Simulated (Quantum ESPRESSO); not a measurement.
**Tuning a hybrid functional on AlAs**

Aim: the gap of AlAs for a series of mixing parameters, and the slope.

Main program and level: Quantum ESPRESSO 7.5; DFT PBE, scalar-relativistic, plane waves, PseudoDojo norm-conserving pseudopotentials, table sr-pbe-0.4.1-standard, in the first sound run; inputs show where later runs differ.

### Step 1. Set-up

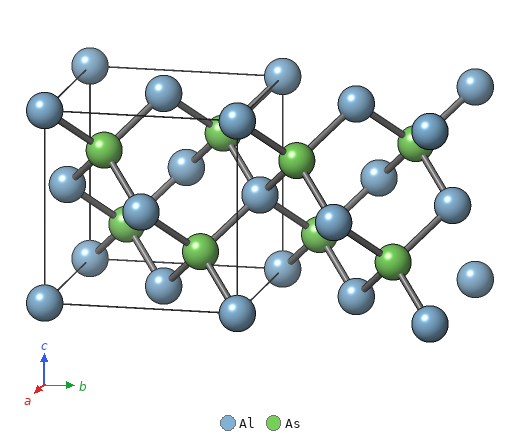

The starting structure, seen slightly off an axis (aluminium light blue, arsenic green). 1×2×1 cells are drawn. This picture shows the conventional cell, with its axes. Bonds to atoms that aren't drawn are left out. Some periodic images of atoms are drawn too.

As a file:

```cif
data_structure
_symmetry_space_group_name_H-M 'P 1'
_symmetry_Int_Tables_number 1
_cell_length_a 4.0028
_cell_length_b 4.0028
_cell_length_c 4.0028
_cell_angle_alpha 60.000
_cell_angle_beta 60.000
_cell_angle_gamma 60.000
_cell_volume 45.35
loop_
_atom_site_label
_atom_site_type_symbol
_atom_site_fract_x
_atom_site_fract_y
_atom_site_fract_z
_atom_site_occupancy
Al1 Al 0.00000 0.00000 0.00000 1
As2 As 0.75000 0.75000 0.75000 1
```

### Step 2. Ground state

The semilocal ground state, on a finer mesh, as the point of departure.

scf.in reads:

```
&CONTROL
  calculation = 'scf'
  prefix      = 'x'
  outdir      = './tmp'
  pseudo_dir  = './pseudo'
  tprnfor     = .true.
  tstress     = .true.
/
&SYSTEM
  ibrav       = 0
  nat         = 2
  ntyp        = 2
  ecutwfc     = 84.0
  occupations = 'fixed'
  nbnd        = 11
/
&ELECTRONS
  conv_thr         = 1.0d-12
  mixing_beta      = 0.7
  electron_maxstep = 100
/
ATOMIC_SPECIES
 Al     26.9815  Al.upf
 As     74.9216  As.upf
CELL_PARAMETERS angstrom
     0.000000000    2.830400000    2.830400000
     2.830400000    0.000000000    2.830400000
     2.830400000    2.830400000    0.000000000
ATOMIC_POSITIONS crystal
 Al     0.000000000   0.000000000   0.000000000
 As     0.750000000   0.750000000   0.750000000
K_POINTS automatic
 8 8 8 0 0 0
```

Command:

```
$ OMP_NUM_THREADS=1 mpirun -n 4 pw.x -nk 4 -in scf.in > scf.out
```

The log of the run:

```text
Program PWSCF v.7.5

     This program is part of the open-source Quantum ESPRESSO suite
     for quantum simulation of materials; please cite
         "P. Giannozzi et al., J. Phys.:Condens. Matter 21 395502 (2009);
         "P. Giannozzi et al., J. Phys.:Condens. Matter 29 465901 (2017);
         "P. Giannozzi et al., J. Chem. Phys. 152 154105 (2020);
     in publications or presentations arising from this work. More details at

     Message from routine setup:
     using ibrav=0 with symmetry is DISCOURAGED, use correct ibrav instead

     G-vector sticks info
     --------------------
     sticks:   dense  smooth     PW     G-vecs:    dense   smooth      PW
     Sum        1333    1333    379                31879    31879    5029

     Using Slab Decomposition

     bravais-lattice index     =            0
     lattice parameter (alat)  =       7.5642  a.u.
     unit-cell volume          =     306.0343 (a.u.)^3
     number of atoms/cell      =            2
     number of atomic types    =            2
     number of electrons       =        18.00
     number of Kohn-Sham states=           11
     kinetic-energy cutoff     =      84.0000  Ry
     charge density cutoff     =     336.0000  Ry
     scf convergence threshold =      1.0E-12
     mixing beta               =       0.7000
     number of iterations used =            8  plain     mixing
     Exchange-correlation= PBE
                           (   1   4   3   4   0   0   0)

     celldm(1)=   7.564177  celldm(2)=   0.000000  celldm(3)=   0.000000
     celldm(4)=   0.000000  celldm(5)=   0.000000  celldm(6)=   0.000000

     crystal axes: (cart. coord. in units of alat)
               a(1) = (   0.000000   0.707107   0.707107 )
               a(2) = (   0.707107   0.000000   0.707107 )
               a(3) = (   0.707107   0.707107   0.000000 )

     reciprocal axes: (cart. coord. in units 2 pi/alat)
               b(1) = ( -0.707107  0.707107  0.707107 )
               b(2) = (  0.707107 -0.707107  0.707107 )
               b(3) = (  0.707107  0.707107 -0.707107 )

     PseudoPot. # 1 for Al read from file:
     ./pseudo/Al.upf
     Pseudo is Norm-conserving + core correction, Zval =  3.0
     Using radial grid of 1876 points,  6 beta functions with:
                l(1) =   0
                l(2) =   0
                l(3) =   1
                l(4) =   1
                l(5) =   2
                l(6) =   2

     PseudoPot. # 2 for As read from file:
     ./pseudo/As.upf
     Pseudo is Norm-conserving + core correction, Zval = 15.0
     Using radial grid of 1358 points,  6 beta functions with:
                l(1) =   0
                l(2) =   0
                l(3) =   1
                l(4) =   1
                l(5) =   2
                l(6) =   2

     atomic species   valence    mass     pseudopotential
     Al                3.00    26.98150     Al( 1.00)
     As               15.00    74.92160     As( 1.00)

     24 Sym. Ops. (no inversion) found

   Cartesian axes

     site n.     atom                  positions (alat units)
         1        Al     tau(   1) = (   0.0000000   0.0000000   0.0000000  )
         2        As     tau(   2) = (   1.0606602   1.0606602   1.0606602  )

     number of k points=    29
                       cart. coord. in units 2pi/alat
        k(    1) = (   0.0000000   0.0000000   0.0000000), wk =   0.0039062
        k(    2) = (   0.0883883   0.0883883  -0.0883883), wk =   0.0312500
        k(    3) = (   0.1767767   0.1767767  -0.1767767), wk =   0.0312500
        k(    4) = (   0.2651650   0.2651650  -0.2651650), wk =   0.0312500
        k(    5) = (  -0.3535534  -0.3535534   0.3535534), wk =   0.0156250
        k(    6) = (   0.1767767   0.0000000   0.0000000), wk =   0.0234375
        k(    7) = (   0.2651650   0.0883883  -0.0883883), wk =   0.0937500
        k(    8) = (   0.3535534   0.1767767  -0.1767767), wk =   0.0937500
        k(    9) = (  -0.2651650  -0.4419417   0.4419417), wk =   0.0937500
        k(   10) = (  -0.1767767  -0.3535534   0.3535534), wk =   0.0937500
        k(   11) = (  -0.0883883  -0.2651650   0.2651650), wk =   0.0937500
        k(   12) = (   0.0000000  -0.1767767   0.1767767), wk =   0.0468750
        k(   13) = (   0.3535534   0.0000000   0.0000000), wk =   0.0234375
        k(   14) = (   0.4419417   0.0883883  -0.0883883), wk =   0.0937500
        k(   15) = (  -0.1767767  -0.5303301   0.5303301), wk =   0.0937500
        k(   16) = (  -0.0883883  -0.4419417   0.4419417), wk =   0.0937500
[...]
k(   22) = (   0.3535534   0.1767767   0.0000000), wk =   0.0937500
        k(   23) = (  -0.2651650  -0.4419417   0.6187184), wk =   0.1875000
        k(   24) = (  -0.1767767  -0.3535534   0.5303301), wk =   0.0937500
        k(   25) = (  -0.1767767  -0.5303301   0.7071068), wk =   0.0937500
        k(   26) = (  -0.0883883  -0.4419417   0.6187184), wk =   0.1875000
        k(   27) = (   0.0000000  -0.3535534   0.5303301), wk =   0.0937500
        k(   28) = (  -0.7071068   0.1767767  -0.0000000), wk =   0.0468750
        k(   29) = (  -0.7071068   0.3535534   0.0000000), wk =   0.0234375

     Dense  grid:    31879 G-vectors     FFT dimensions: (  45,  45,  45)

     Initial potential from superposition of free atoms

     starting charge      17.9973, renormalised to      18.0000
     Starting wfcs are   13 randomized atomic wfcs

     per-process dynamical memory:    29.8 Mb

     Self-consistent Calculation

     iteration #  1     ecut=    84.00 Ry     beta= 0.70
     Davidson diagonalization with overlap
     ethr =  1.00E-02,  avg # of iterations =  3.5

     Threshold (ethr) on eigenvalues was too large:
     Diagonalizing with lowered threshold

     Davidson diagonalization with overlap
     ethr =  3.43E-04,  avg # of iterations =  3.0

     total energy              =    -216.82928533 Ry
     estimated scf accuracy    <       0.06365087 Ry

     iteration #  2     ecut=    84.00 Ry     beta= 0.70
     Davidson diagonalization with overlap
     ethr =  3.54E-04,  avg # of iterations =  2.0

     total energy              =    -216.83847162 Ry
     estimated scf accuracy    <       0.00612434 Ry

     iteration #  3     ecut=    84.00 Ry     beta= 0.70
     Davidson diagonalization with overlap
     ethr =  3.40E-05,  avg # of iterations =  2.9

     total energy              =    -216.83963878 Ry
     estimated scf accuracy    <       0.00034332 Ry

     iteration #  4     ecut=    84.00 Ry     beta= 0.70
     Davidson diagonalization with overlap
     ethr =  1.91E-06,  avg # of iterations =  4.8

     total energy              =    -216.83966112 Ry
     estimated scf accuracy    <       0.00001639 Ry

     iteration #  5     ecut=    84.00 Ry     beta= 0.70
     Davidson diagonalization with overlap
     ethr =  9.10E-08,  avg # of iterations =  2.6

     total energy              =    -216.83966592 Ry
     estimated scf accuracy    <       0.00000097 Ry

     iteration #  6     ecut=    84.00 Ry     beta= 0.70
     Davidson diagonalization with overlap
     ethr =  5.41E-09,  avg # of iterations =  2.2

     total energy              =    -216.83966605 Ry
     estimated scf accuracy    <       0.00000008 Ry

     iteration #  7     ecut=    84.00 Ry     beta= 0.70
     Davidson diagonalization with overlap
     ethr =  4.40E-10,  avg # of iterations =  3.6

     total energy              =    -216.83966608 Ry
     estimated scf accuracy    <       0.00000002 Ry

     iteration #  8     ecut=    84.00 Ry     beta= 0.70
     Davidson diagonalization with overlap
     ethr =  1.34E-10,  avg # of iterations =  2.0

     total energy              =    -216.83966609 Ry
     estimated scf accuracy    <          1.5E-10 Ry

     iteration #  9     ecut=    84.00 Ry     beta= 0.70
     Davidson diagonalization with overlap
     ethr =  8.08E-13,  avg # of iterations =  4.6

     total energy              =    -216.83966609 Ry
     estimated scf accuracy    <          5.0E-11 Ry

     iteration # 10     ecut=    84.00 Ry     beta= 0.70
     Davidson diagonalization with overlap
     ethr =  2.77E-13,  avg # of iterations =  2.0

     End of self-consistent calculation

          k = 0.0000 0.0000 0.0000 (  3943 PWs)   bands (ev):

   -27.9588 -27.9588 -27.9588 -27.9475 -27.9475  -5.3694   6.5003   6.5003
     6.5003   8.5462  10.7973

          k = 0.0884 0.0884-0.0884 (  3945 PWs)   bands (ev):

   -27.9587 -27.9586 -27.9586 -27.9475 -27.9475  -5.2168   5.0741   6.3395
     6.3395   9.2931  11.0795

          k = 0.1768 0.1768-0.1768 (  3966 PWs)   bands (ev):

   -27.9586 -27.9583 -27.9583 -27.9474 -27.9474  -4.7934   3.1168   6.0220
     6.0220   9.1176  11.4209

          k = 0.2652 0.2652-0.2652 (  3954 PWs)   bands (ev):

   -27.9585 -27.9580 -27.9580 -27.9474 -27.9474  -4.2460   1.5697   5.7685
     5.7685   8.7740  11.3063

          k =-0.3536-0.3536 0.3536 (  3996 PWs)   bands (ev):

   -27.9585 -27.9579 -27.9579 -27.9473 -27.9473  -3.9536   0.9349   5.6763
     5.6763   8.6444  11.1897

          k = 0.1768 0.0000 0.0000 (  3947 PWs)   bands (ev):

   -27.9589 -27.9585 -27.9585 -27.9476 -27.9474  -5.1656   5.1206   6.0022
     6.0022   9.9606  10.1557

          k = 0.2652 0.0884-0.0884 (  3965 PWs)   bands (ev):

   -27.9589 -27.9582 -27.9582 -27.9476 -27.9473  -4.8301   3.6229   5.6173
     5.6555   9.8536  10.6438

          k = 0.3536 0.1768-0.1768 (  3984 PWs)   bands (ev):

   -27.9587 -27.9580 -27.9578 -27.9476 -27.9472  -4.3099   2.0520   5.1821
     5.3954   9.5654  11.0569

          k =-0.2652-0.4419 0.4419 (  3979 PWs)   bands (ev):

   -27.9585 -27.9579 -27.9577 -27.9474 -27.9472  -3.8930   1.1198   4.8037
     5.4064   9.4268  10.9802

          k =-0.1768-0.3536 0.3536 (  3967 PWs)   bands (ev):

   -27.9584 -27.9579 -27.9578 -27.9473 -27.9473  -3.9947   1.3314   4.6635
     5.6388   9.5308  11.1264

          k =-0.0884-0.2652 0.2652 (  3971 PWs)   bands (ev):

   -27.9585 -27.9582 -27.9580 -27.9475 -27.9473  -4.4956   2.5353   4.8370
     6.0112   9.8297  11.5500

          k = 0.0000-0.1768 0.1768 (  3973 PWs)   bands (ev):

   -27.9587 -27.9585 -27.9583 -27.9475 -27.9474  -4.9725   4.0536   5.4458
     6.3361   9.9454  10.9616

          k = 0.3536 0.0000 0.0000 (  3976 PWs)   bands (ev):

   -27.9592 -27.9578 -27.9578 -27.9478 -27.9471  -4.5947   3.2902   5.1593
     5.1593   9.0913  10.2783

          k = 0.4419 0.0884-0.0884 (  3986 PWs)   bands (ev):

   -27.9591 -27.9575 -27.9575 -27.9478 -27.9469  -4.1558   2.2731   4.5416
     4.8884   9.0237  10.2752

          k =-0.1768-0.5303 0.5303 (  3983 PWs)   bands (ev):

   -27.9588 -27.9575 -27.9573 -27.9477 -27.9470  -3.7239   1.4594   3.7748
     4.8871   9.0671  11.6762

          k =-0.0884-0.4419 0.4419 (  3979 PWs)   bands (ev):

   -27.9584 -27.9578 -27.9575 -27.9475 -27.9472  -3.6618   1.3821   3.3589
     5.1529   9.3595  12.3925

          k = 0.0000-0.3536 0.3536 (  3955 PWs)   bands (ev):

[...]
k = 0.5303-0.0000 0.0000 (  3988 PWs)   bands (ev):

[...]
k =-0.0884-0.6187 0.6187 (  3990 PWs)   bands (ev):

[...]
k = 0.0000-0.5303 0.5303 (  3995 PWs)   bands (ev):

[...]
k =-0.7071 0.0000 0.0000 (  3984 PWs)   bands (ev):

[...]
k = 0.3536 0.1768 0.0000 (  3978 PWs)   bands (ev):

   -27.9589 -27.9579 -27.9578 -27.9477 -27.9471  -4.4393   2.7390   4.5492
     5.5255  10.1023  10.7781

          k =-0.2652-0.4419 0.6187 (  3980 PWs)   bands (ev):

   -27.9586 -27.9578 -27.9575 -27.9476 -27.9471  -3.9467   1.7256   3.9644
     5.1438  10.1860  10.9674

          k =-0.1768-0.3536 0.5303 (  3974 PWs)   bands (ev):

   -27.9584 -27.9579 -27.9574 -27.9475 -27.9472  -3.6923   1.2457   3.8137
     4.9605  10.1743  10.7528

          k =-0.1768-0.5303 0.7071 (  3979 PWs)   bands (ev):

   -27.9591 -27.9574 -27.9572 -27.9478 -27.9469  -3.7546   1.6899   3.9480
     4.4642   9.3117  10.2226

          k =-0.0884-0.4419 0.6187 (  3987 PWs)   bands (ev):

   -27.9587 -27.9577 -27.9570 -27.9477 -27.9470  -3.4814   1.3998   3.2994
     4.3005   9.7200  11.6199

          k = 0.0000-0.3536 0.5303 (  3987 PWs)   bands (ev):

   -27.9584 -27.9580 -27.9572 -27.9476 -27.9471  -3.5789   1.5196   3.1548
     4.6170  10.1757  11.7820

          k =-0.7071 0.1768-0.0000 (  3982 PWs)   bands (ev):

   -27.9592 -27.9572 -27.9569 -27.9479 -27.9468  -3.3902   1.2255   3.8096
     3.9637   9.0017   9.9087

          k =-0.7071 0.3536 0.0000 (  3996 PWs)   bands (ev):

   -27.9584 -27.9580 -27.9569 -27.9477 -27.9470  -3.3742   1.4191   3.3264
     3.6795  10.8319  12.1487

     highest occupied, lowest unoccupied level (ev):     6.5003    7.9396

!    total energy              =    -216.83966609 Ry
     estimated scf accuracy    <          3.5E-13 Ry

     The total energy is the sum of the following terms:
     one-electron contribution =    -135.00582601 Ry
     hartree contribution      =      74.91365674 Ry
     xc contribution           =     -49.70877077 Ry
     ewald contribution        =    -107.03872604 Ry

     convergence has been achieved in  10 iterations

     Forces acting on atoms (cartesian axes, Ry/au):

     atom    1 type  1   force =     0.00000000    0.00000000    0.00000000
     atom    2 type  2   force =    -0.00000000   -0.00000000    0.00000000

     Total force =     0.000000     Total SCF correction =     0.000000

     Computing stress (Cartesian axis) and pressure

          total   stress  (Ry/bohr**3)                   (kbar)     P=       25.65
   0.00017438   0.00000000   0.00000000           25.65        0.00        0.00
   0.00000000   0.00017438  -0.00000000            0.00       25.65       -0.00
   0.00000000  -0.00000000   0.00017438            0.00       -0.00       25.65

     Writing all to output data dir ./tmp/x.save/ :
     XML data file, charge density, pseudopotentials, collected wavefunctions

   JOB DONE.
```

Elapsed: 6.4 s, on 4 MPI ranks of AMD EPYC 7R43, shared host; peak memory 0.08 GiB.

Numbers from this step:

| Property | Result |
| --- | --- |
| free energy | -2950.2540 eV |
| energy per atom | -1475.1270 eV |
| volume per atom | 22.67 Å³ |
| pressure | 2.565 GPa |
| gap on the ground-state mesh | 1.439 eV |

At this level the gap is 1.44 eV on the k-mesh of the self-consistent run, which can miss the band edges.

(Part 1 of 3 ends here.)

[Launcher and loader lines and one remark on files are left out of these logs.]

[Logs are printed without paths, hosts, clocks, repeated set-up lines and the standing remarks that a program may print on its own settings, such as how far it seeks lower states.]

[Hosts, paths, dates, database ids (printed as entryN), source tags and the programs' standing remarks are cut or masked in the printed files.]
